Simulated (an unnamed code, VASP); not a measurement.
## LiHS: VASP beside the unnamed code

Wanted: the spread between two codes on one cell, functional and k mesh.

Method: plane waves, with VASP 6.6.1 beside it; single point at LDA, in the unnamed code.

## 1. Set-up

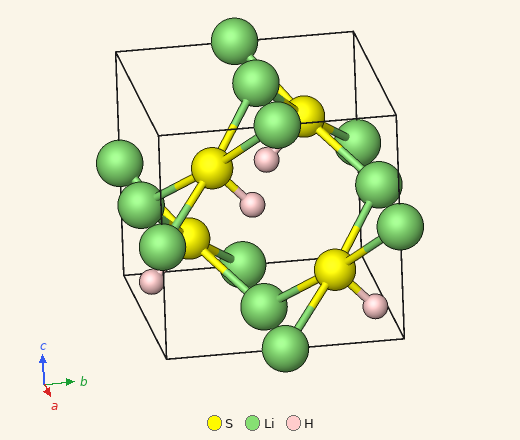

The starting structure, seen slightly off an axis (sulfur yellow, lithium green, hydrogen pink). This picture shows the conventional cell, with its axes. Some periodic images of atoms are drawn too.

## 2. The unnamed code: single point, LDA

The unnamed code runs on its default PAW (the set named soft_2) files.

A single point gives forces, pressure and levels at one fixed geometry, so differences don't come from the geometry; what else differs is listed under the comparison.

Input file input.yaml:

```yaml
crystal:
  lattice:
    - [6.15687, 0.0, 0.0]
    - [0.0, 2.809205, 2.75739]
    - [0.0, -2.809205, 2.75739]
  atoms:
    - { symbol: S, position: [0.75, 0.99876, 0.47534] }
    - { symbol: S, position: [0.25, 0.47534, 0.99876] }
    - { symbol: Li, position: [0.5, 0.50166, 0.50166] }
    - { symbol: Li, position: [0.0, 0.50166, 0.50166] }
    - { symbol: H, position: [0.25, 0.13309, 0.98349] }
    - { symbol: H, position: [0.75, 0.98349, 0.13309] }
hamiltonian:
  xc: lda
  pseudopotentials: { kind: paw }
kpoints:
  mp_grid: { grid: [4, 6, 6] }
scf:
  occupations: { method: gaussian, width: 0.01 }
  n_extra_bands: 5
output:
  forces: true
  stress: true
  eigenvalues: true
  write_density: true
  write_potential: true
  elf: true
  volumetric_format: npy
```

Run with:

```console
> dft run input.yaml --threads 4 --pin off --max-ram 9216MiB --backend cpu --events-out ev --progress --plain --runs-dir out
```

Numbers of over 12 decimals in the logs are rounded to 6 here.

The log of the run:

```text
scf.n_extra_bands = 5 over 10 filled bands (N_el = 20.0): the run solves 15 bands
Engine: dft, aarch64-unknown-linux-gnu
Pseudopotentials: kind: paw
Pseudopotential: S, paw, valence charge 6, recommended cutoff 420 eV (normal), S.paw
Pseudopotential: Li, paw, valence charge 3, recommended cutoff 420 eV (normal), Li.paw
Pseudopotential: H, paw, valence charge 1, recommended cutoff 420 eV (normal), H.paw
Functional definition: SPW92
  exchange = slater_x
  correlation = pw_c
Crystal: 6 atoms, lattice volume = 95.383 Å³
Basis set: ecut = 420 eV, 1869 PW (Γ)
Bands: 15, of which v1, the nominal top of the filled ones, is band 10 counted from 1 (9 counted from 0)
Symmetry: 4 space group operations
Space group: Ama2 (ITA 40), of the structure as read, at distance tolerance 4.6e-5 Å
k-points: 39 of 144 (time reversal used)
Non-local potential: S, projectors of the file, l = 0: 2, l = 1: 2, l = 2: 2
Non-local potential: Li, projectors of the file, l = 0: 3, l = 1: 2, l = 2: 1
Non-local potential: H, projectors of the file, l = 0: 2, l = 1: 1
PAW form: soft (Blöchl's): semilocal exchange-correlation on the pseudo side does not see the compensation charge
PAW frozen core: S, regenerated for the run's functional, and the local potential with it (the file was generated under x = pbe(κ = 0.804, μ = 0.219515), c = pbe(β = 0.066725))
PAW one-centre angular grid: S, 110 points (default); XC on 64 Gauss nodes
PAW one-centre angular grid: Li, 110 points (default); XC on 64 Gauss nodes
PAW one-centre angular grid: H, 110 points (default); XC on 64 Gauss nodes
Initial density: superposition of atomic densities (neutral atoms: chi_scale 0, normalization atom), corrected by the library's trained network
Initial wavefunctions: pseudopotential atomic-orbital guess
Functional: x = slater, c = lda
SCF iter   1: F=—  HF=-2178.223489 eV  |F-HF|=—  |Δ(HF+E_count)|=         —  Δρ=7.03e-3  dr2=3.13e-2  ethr=1.77e-3  ⟨swp⟩=6.5  Hψ=3643  notcnv=0
preconditioner: auto → none  [insulator: Δε(μ)=3.183 eV  Ē_g=10.574 eV  σ=0.010 eV  W_gap=1.00  n_scr=16 (ndim 8)  ℏωp=15.2 eV  f_vac=0.015  D(μ)=0.00/eV (n_scr^D=0)  ε∞_Penn≈3.1]
SCF iter   2: F=—  HF=-2178.207986 eV  |F-HF|=—  |Δ(HF+E_count)|=   1.55e-2  Δρ=2.78e-3  dr2=4.00e-3  ethr=1.57e-4  ⟨swp⟩=3.0  Hψ=1380  notcnv=0  defer=28
SCF iter   3: F=—  HF=-2178.205569 eV  |F-HF|=—  |Δ(HF+E_count)|=   2.42e-3  Δρ=4.74e-4  dr2=2.79e-4  ethr=2.00e-5  ⟨swp⟩=2.0  Hψ=1092  notcnv=0  defer=39
SCF iter   4: F=—  HF=-2178.205474 eV  |F-HF|=—  |Δ(HF+E_count)|=   9.52e-5  Δρ=1.04e-4  dr2=5.25e-6  ethr=1.40e-6  ⟨swp⟩=2.2  Hψ=797  notcnv=0  defer=39
SCF iter   5: F=—  HF=-2178.205475 eV  |F-HF|=—  |Δ(HF+E_count)|=   8.25e-7  Δρ=1.82e-5  dr2=2.26e-7  ethr=2.62e-8  ⟨swp⟩=2.4  Hψ=852  notcnv=0  defer=39
SCF iter   6: F=-2178.205475 eV  HF=-2178.205475 eV  |F-HF|=1.12e-8  |Δ(HF+E_count)|=   3.81e-8  Δρ=4.37e-6  dr2=1.72e-8  ethr=5.00e-10  ⟨swp⟩=13.0  Hψ=4435  notcnv=0
SCF 1 converged in 6 iterations: F = -2178.205475 eV  dr2 = 1.72e-8
  greatest PAW one-centre occupation: 1.000 electrons in one spin orbital (limit 2), on the Li atom at site 3 (counted from 0), in its partial waves of l = 0
SCF converged after 6 iterations
Free energy (F): -2178.205475 eV
Harris-Foulkes:  -2178.205475 eV  (|F-HF|=1.12e-8)
Internal energy: -2178.205475 eV  (E = F + TS)
E sigma→0 (E₀):  -2178.205475 eV
Fermi energy:    2.340439 eV
--- Per-component energies (eV) ---
  E_band       = -230.806302
  E_kinetic    = 284.212521
  E_local      = -633.993905  (includes V_loc(G=0)·N_el)
  E_nonlocal   = -4.090434
  E_hartree    = 191.947896
  E_xc         = -230.919518
  E_vxc        = -225.560354  (∫ρ·V_xc dr)
  E_paw        = -1175.758072  (= ΣΔE_a)
  E_vpaw       = -35.265930  (= ΣTr[D̂ρ^β])
  E_aug_tail   = -0.002203  (compensation charges beyond the density's cutoff)
  E_ewald      = -609.908156
  E_core_change = 0.306395  (= ΣΔE_core)
  E_smearing   = -0.000000  (= −TS)
  E_closure    = 0.000000  (closes the sum)
  Σ components = -2178.205475   (vs F -2178.205475, Δ=0.00e0)
--- Forces (eV/Å), atoms counted from 1 ---
  atom   1  S      0.00000000    -0.26344919     0.28576667
  atom   2  S     -0.00000000     0.26344919     0.28576667
  atom   3  Li     0.00000000     0.00000000    -0.00804251
  atom   4  Li     0.00000000     0.00000000    -0.00804251
  atom   5  H      0.00000000    -0.27535079    -0.27771792
  atom   6  H      0.00000000     0.27535079    -0.27771792
  max |Σ_I F_I| component: 1.25e-5 eV/Å
--- Stress (GPa, compression-positive) ---
       -2.170585       0.000000       0.000000
        0.000000      -1.505396       0.000000
        0.000000       0.000000      -1.415759
  P = ⅓ Tr σ = -1.6972 GPa (-16.972 kbar)
--- Band table (eV; the first three rows and the last of 39) ---
  k-point 0: bands = [... 6 lower, -1.4071, 0.0915, 0.1462, 0.7445, 3.9364, 4.3269, 5.7531, 5.7613, ... 1 higher]
  k-point 1: bands = [... 6 lower, -1.2823, -0.4207, 0.1641, 0.6047, 4.3121, 4.9949, 6.0923, 6.5281, ... 1 higher]
  k-point 2: bands = [... 6 lower, -1.2499, -0.9408, 0.2260, 0.2534, 4.7287, 5.9196, 7.2692, 7.8608, ... 1 higher]
  k-point 38: bands = [... 6 lower, -1.2114, -1.2114, -0.3296, -0.3296, 6.0846, 6.0846, 8.0335, 8.0335, ... 1 higher]
```

It took 2.1 s on 4 threads of Arm Neoverse V1, shared host; peak memory 0.34 GiB.

The run ends at a pressure of -1.70 GPa, with forces up to 0.39 eV/Å.

## 3. VASP: single point, LDA

The same cell, functional (in two slightly different forms), mesh and smearing now go to VASP, with its own data sets and cutoff.

Lines of VASP's logs that name or quote its potential files are left out.

Input file INCAR:

```
SYSTEM = LiHS
PREC = Accurate
ENCUT = 650
EDIFF = 1E-07
NELM = 100
ISMEAR = 0
SIGMA = 0.01
LREAL = .FALSE.
ALGO = Normal
GGA = CA
NBANDS = 16
LORBIT = 11
LWAVE = .FALSE.
LCHARG = .FALSE.
KPAR = 2
```

Input file POSCAR:

```
LiHS
1.0
    6.1568700000      0.0000000000      0.0000000000
    0.0000000000      2.8092050000      2.7573900000
    0.0000000000     -2.8092050000      2.7573900000
S Li H
2 2 2
Direct
    0.7500000000      0.9987600000      0.4753400000
    0.2500000000      0.4753400000      0.9987600000
    0.5000000000      0.5016600000      0.5016600000
    0.0000000000      0.5016600000      0.5016600000
    0.2500000000      0.1330900000      0.9834900000
    0.7500000000      0.9834900000      0.1330900000
```

Input file KPOINTS:

```
Automatic mesh
0
Gamma
4 6 6
0 0 0
```

Potentials, in the order of the species: S, Li_sv and H (PBE family, release 64).

Run with:

```console
> mpirun -np 2 vasp_std
```

The log of the run:

```text
[banner, memory and clock lines left out]
running    2 mpi-ranks, on    1 nodes
 distrk:  each k-point on    1 cores,    2 groups
 distr:  one band on    1 cores,    1 groups

 POSCAR found type information on POSCAR S LiH
 POSCAR found :  3 types and       6 ions
|                                                                             |
|               ----> ADVICE to this user running VASP <----                  |
|                                                                             |
|     You enforced a specific xc type in the INCAR file but a different       |
|     [... a line on the potential file left out ...]
|     I HOPE YOU KNOW WHAT YOU ARE DOING!                                     |
|                                                                             |

 LDA part: xc-table for (Slater(with rela. corr.)+CA(PZ))
 , standard interpolation
 POSCAR, INCAR and KPOINTS ok, starting setup
 FFT: planning ... GRIDC
 FFT: planning ... GRID_SOFT
 FFT: planning ... GRID
 WAVECAR not read
 entering main loop
       N       E                     dE             d eps       ncg     rms          rms(c)
DAV:   1     0.109597728908E+03    0.10960E+03   -0.97005E+03  1248   0.134E+03
DAV:   2    -0.118678252967E+02   -0.12147E+03   -0.11654E+03  1544   0.259E+02
DAV:   3    -0.250815286188E+02   -0.13214E+02   -0.13171E+02  2440   0.690E+01
DAV:   4    -0.255824023253E+02   -0.50087E+00   -0.50043E+00  1824   0.154E+01
DAV:   5    -0.256320273240E+02   -0.49625E-01   -0.49622E-01  2064   0.329E+00    0.880E+00
DAV:   6    -0.249039215524E+02    0.72811E+00   -0.11155E+00  1448   0.466E+00    0.529E+00
DAV:   7    -0.247561908112E+02    0.14773E+00   -0.54752E-01  1928   0.330E+00    0.200E+00
DAV:   8    -0.247461722652E+02    0.10019E-01   -0.68745E-02  1704   0.149E+00    0.329E-01
DAV:   9    -0.247458808311E+02    0.29143E-03   -0.24637E-03  1792   0.311E-01    0.149E-01
DAV:  10    -0.247459774209E+02   -0.96590E-04   -0.62451E-04  2120   0.138E-01    0.298E-02
DAV:  11    -0.247459839385E+02   -0.65177E-05   -0.67944E-05  1848   0.587E-02    0.415E-02
DAV:  12    -0.247459841098E+02   -0.17125E-06   -0.49769E-06  1696   0.138E-02    0.217E-02
DAV:  13    -0.247459869265E+02   -0.28167E-05   -0.20650E-06  1600   0.902E-03    0.485E-03
DAV:  14    -0.247459868786E+02    0.47951E-07   -0.25806E-07  1704   0.336E-03
   1 F= -.24745987E+02 E0= -.24745987E+02  d E =-.443891-116
```

From OUTCAR (step 3):

```text
ion  position               nearest neighbor table
   1  0.750  0.999  0.475-   6 1.35   4 2.49   3 2.49   4 2.51   3 2.51
   2  0.250  0.475  0.999-   5 1.35   4 2.49   3 2.49   4 2.51   3 2.51
   3  0.500  0.502  0.502-   1 2.49   2 2.49   2 2.51   1 2.51
   4  0.000  0.502  0.502-   1 2.49   2 2.49   2 2.51   1 2.51
   5  0.250  0.133  0.983-   2 1.35
   6  0.750  0.983  0.133-   1 1.35

  LATTYP: Found a base centered orthorhombic cell.
 ALAT       =     5.5147800000
 B/A-ratio  =     1.0187913208
 C/A-ratio  =     1.1164307552

 Subroutine GETGRP returns: Found  4 space group operations
 (whereof  2 operations were pure point group operations)

The static configuration has the point symmetry C_2 .
 The point group associated with its full space group is C_2v.

 Found     39 irreducible k-points:

   k-points           NKPTS =     39   k-points in BZ     NKDIM =     39   number of bands    NBANDS=     16

   dimension x,y,z NGX =    54 NGY =   36 NGZ =   36
   dimension x,y,z NGXF=   108 NGYF=   72 NGZF=   72

   ENCUT  =  650.0 eV  47.77 Ry    6.91 a.u.  12.80  8.18  8.18*2*pi/ulx,y,z

   NELECT =      20.0000    total number of electrons

 k-points in reciprocal lattice and weights: Automatic mesh
   0.00000000  0.00000000  0.00000000       0.007
   0.25000000  0.00000000  0.00000000       0.014
   0.50000000  0.00000000  0.00000000       0.007
   0.00000000  0.16666667  0.00000000       0.028
   0.25000000  0.16666667  0.00000000       0.056
   0.50000000  0.16666667  0.00000000       0.028
   0.00000000  0.33333333  0.00000000       0.028
   0.25000000  0.33333333  0.00000000       0.056
   0.50000000  0.33333333  0.00000000       0.028
[...]
0.25000000  0.50000000  0.50000000       0.014
   0.50000000  0.50000000  0.50000000       0.007

 average (electrostatic) potential at core
       1 -89.7012       2 -89.7012       3 -62.2985       4 -62.2985       5 -36.3721
       6 -36.3721

 E-fermi :   0.1736

 k-point     1 :       0.0000    0.0000    0.0000
  band No.  band energies     occupation
    ...
      6      -3.0736      2.00000
      7      -2.1406      2.00000
      8      -0.6392      2.00000
      9      -0.5842      2.00000
     10       0.0131      2.00000
     11       3.2337      0.00000
     12       3.6210      0.00000
     13       5.0501      0.00000
     14       5.0520      0.00000
     15       7.7023      0.00000
    ...

 k-point     2 :       0.2500    0.0000    0.0000
  band No.  band energies     occupation
    ...
      6      -3.0723      2.00000
      7      -1.9070      2.00000
      8      -0.6548      2.00000
      9      -0.6073      2.00000
     10      -0.4444      2.00000
     11       3.5334      0.00000
     12       3.7254      0.00000
     13       5.0991      0.00000
     14       5.2388      0.00000
     15       8.0290      0.00000
    ...

 k-point     3 :       0.5000    0.0000    0.0000
  band No.  band energies     occupation
    ...
      6      -3.0817      2.00000
      7      -1.2752      2.00000
      8      -1.2752      2.00000
      9      -0.6407      2.00000
     10      -0.6407      2.00000
     11       3.7839      0.00000
     12       3.7839      0.00000
     13       5.3653      0.00000
     14       5.3653      0.00000
     15       8.1923      0.00000
    ...

  Total       -1.2659326     -0.9189055     -0.8727228      0.0000000      0.0000000      0.0000000
  in kB      -21.2642255    -15.4351131    -14.6593693      0.0000000      0.0000000      0.0000000
  external PRESSURE =     -17.1195693 kB  Pullay stress =       0.0000000 kB

  energy-cutoff  :      650.00
  volume of cell :       95.38
      direct lattice vectors                 reciprocal lattice vectors
     6.156870000  0.000000000  0.000000000     0.162420191  0.000000000  0.000000000
     0.000000000  2.809205000  2.757390000     0.000000000  0.177986299  0.181330896
     0.000000000 -2.809205000  2.757390000     0.000000000 -0.177986299  0.181330896

 POSITION                                       TOTAL-FORCE (eV/Angst)
 -----------------------------------------------------------------------------------
      4.61765      1.47039      4.06467        -0.000000     -0.240028      0.261819
      1.53922     -1.47039      4.06467         0.000000      0.240028      0.261819
      3.07843      0.00000      2.76654         0.000000      0.000000     -0.007818
      0.00000      0.00000      2.76654         0.000000      0.000000     -0.007818
      1.53922     -2.38895      3.07885         0.000000     -0.253025     -0.254001
      4.61765      2.38895      3.07885        -0.000000      0.253025     -0.254001
 -----------------------------------------------------------------------------------
    total drift:                                0.000000      0.000003     -0.000230

  FREE ENERGIE OF THE ION-ELECTRON SYSTEM (eV)
  ---------------------------------------------------
  free  energy   TOTEN  =       -24.7459868786 eV

  energy  without entropy=      -24.7459868786  energy(sigma->0) =      -24.74598688

 total charge
# of ion       s       p       d       tot
------------------------------------------
    1        1.308   2.454   0.000   3.762
    2        1.308   2.454   0.000   3.762
    3        2.018   0.065   0.000   2.083
    4        2.018   0.065   0.000   2.083
    5        0.536   0.040   0.000   0.576
    6        0.536   0.040   0.000   0.576
--------------------------------------------------
tot          7.724   5.118   0.000  12.843

[... 3 further parts left out ...]
```

The run ends at a pressure of -1.71 GPa, with forces up to 0.36 eV/Å.

## 4. Differences

Known differences besides the PAW data sets themselves: the two LDA forms differ slightly; the cutoff is 420 eV in the unnamed code and 650 eV in VASP; the unnamed code makes its cores anew for this functional, VASP keeps those of its PBE data sets. Total energies have different zeros and are not compared.

Compared:

| quantity | unnamed code | VASP | difference |
| --- | --- | --- | --- |
| pressure (GPa) | -1.70 | -1.71 | +0.01 |
| gap on the k mesh (eV) | 3.192 | 3.221 | -0.029 |

Forces (eV/Å; atoms numbered as in POSCAR):

| atom | unnamed code x, y, z | VASP x, y, z |
| --- | --- | --- |
| S1 | 0.000, -0.263, 0.286 | 0.000, -0.240, 0.262 |
| S2 | 0.000, 0.263, 0.286 | 0.000, 0.240, 0.262 |
| Li3 | 0.000, 0.000, -0.008 | 0.000, 0.000, -0.008 |
| Li4 | 0.000, 0.000, -0.008 | 0.000, 0.000, -0.008 |
| H5 | 0.000, -0.275, -0.278 | 0.000, -0.253, -0.254 |
| H6 | 0.000, 0.275, -0.278 | 0.000, 0.253, -0.254 |

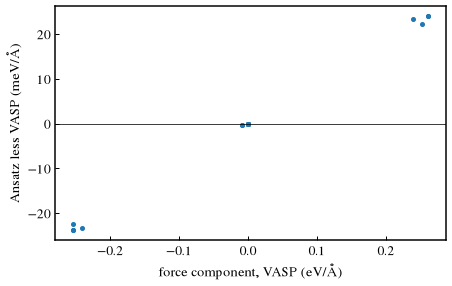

Difference of the force components against their size.

The forces differ by 16 meV/Å r.m.s., which is 9.3 % of the r.m.s. force of 0.17 eV/Å (both taken over all components). The unnamed code's pressure holds a Pulay correction of 0.04 GPa; VASP's holds none.

## 5. Further runs

The difference is large enough to ask for its cause, so further runs change the set-up of one program at a time, as the table lists.

| run | r.m.s. force difference (meV/Å) |
| --- | --- |
| as above | 16 |
| cores kept as stored, as VASP does, whose cores stay as stored | 23 |
| unnamed code's all-electron LAPW method | 9.5 |
| unnamed code's larger PAW set (cutoff 1000 eV) | 9.8 |
| norm-conserving potentials (cutoff 1007 eV) | 6.0 |

Wall times of the further runs, in the table's order: the unnamed code 1.6 s, the unnamed code 38 s, the unnamed code 7.7 s and the unnamed code 4.2 s, on 4 threads of Arm Neoverse V1, shared host.

## 6. Results

```yaml
r_m_s_force_difference_single_point_lda: 16 meV/Å
```

In words: The r.m.s. force difference is 16 meV/Å (single point, LDA), beyond the 12 meV/Å picked in this series as the mark of a large difference. For single point, LDA: with norm-conserving potentials (cutoff 1007 eV) the r.m.s. force difference shrinks in size, from 16 to 6.0 meV/Å. The all-electron run, which needs no data set, lies 9.5 meV/Å from VASP, against 16 for the unnamed code's PAW result. How closely two codes agree says nothing of how well the functional describes the real material.

[Lines on the potential files, build, host, timing and source positions are cut from VASP's logs without a mark.]

[Logs are printed without paths, hosts, clocks, repeated set-up lines and the standing remarks that a program may print on its own settings, such as how far it seeks lower states.]

[Hosts, paths, dates, database ids (printed as entryN), source tags and the programs' standing remarks are cut or masked in the printed files.]
